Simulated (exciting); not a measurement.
Two BSE runs for the F K edge of LaF3, space group Fm-3m. Run A: exciting, all-electron LAPW+lo, LDA, exchange and screened direct term (singlet BSE), 4×4×4 shifted k points, 32 conduction bands, |G+q| up to 3 bohr⁻¹, full RPA screening with nempty = 54, Lorentzian half width 0.45 eV. Run B differs in one setting: k mesh, kernel cutoff, basis, band set, screening or width.

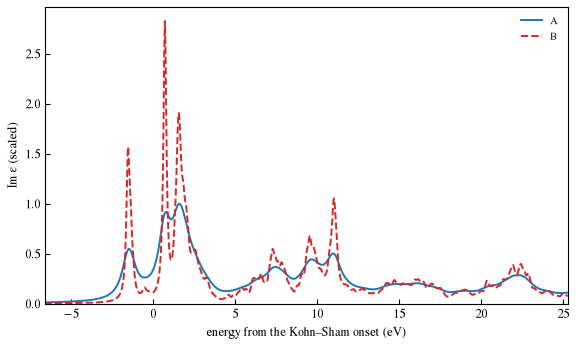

Energy from the Kohn–Sham onset, core level to the lowest empty state found on the meshes used; one zero for both, scaled to A's maximum.

Question: Which is the likeliest?

The half width (eV) from 0.45 to 0.11. The spectrum differs from run A by 57 % r.m.s. The highest maximum lies at 0.7 eV (2.83), against 1.6 eV (1.00). Only the width of each line changes; the area stays. A table step wider than the lines misses their tops. Other settings could leave a like mark; this is the change that was made.

Run times and hardware (exciting, LDA, LAPW, LaF3, 4 atoms, k-mesh 4×4×4), on shared hosts:

| run | empty bands | hardware | wall time |
| --- | --- | --- | --- |
| SCF | – | 2 MPI ranks of Intel Xeon at 2.50GHz (Skylake/Cascade Lake) | 57 s |
| core-level BSE, from stored matrix elements | 32 | 2 MPI ranks of Intel Xeon at 2.50GHz (Skylake/Cascade Lake) | 40 min |
| core-level BSE, from stored matrix elements | 32 | 2 threads of Intel Xeon at 2.50GHz (Skylake/Cascade Lake) | 2.8 min |

Each time is that of one step. Some steps read the files of earlier runs, which need not all be listed here.

[Hosts, paths, dates, database ids (printed as entryN), source tags and the programs' standing remarks are cut or masked in the printed files.]
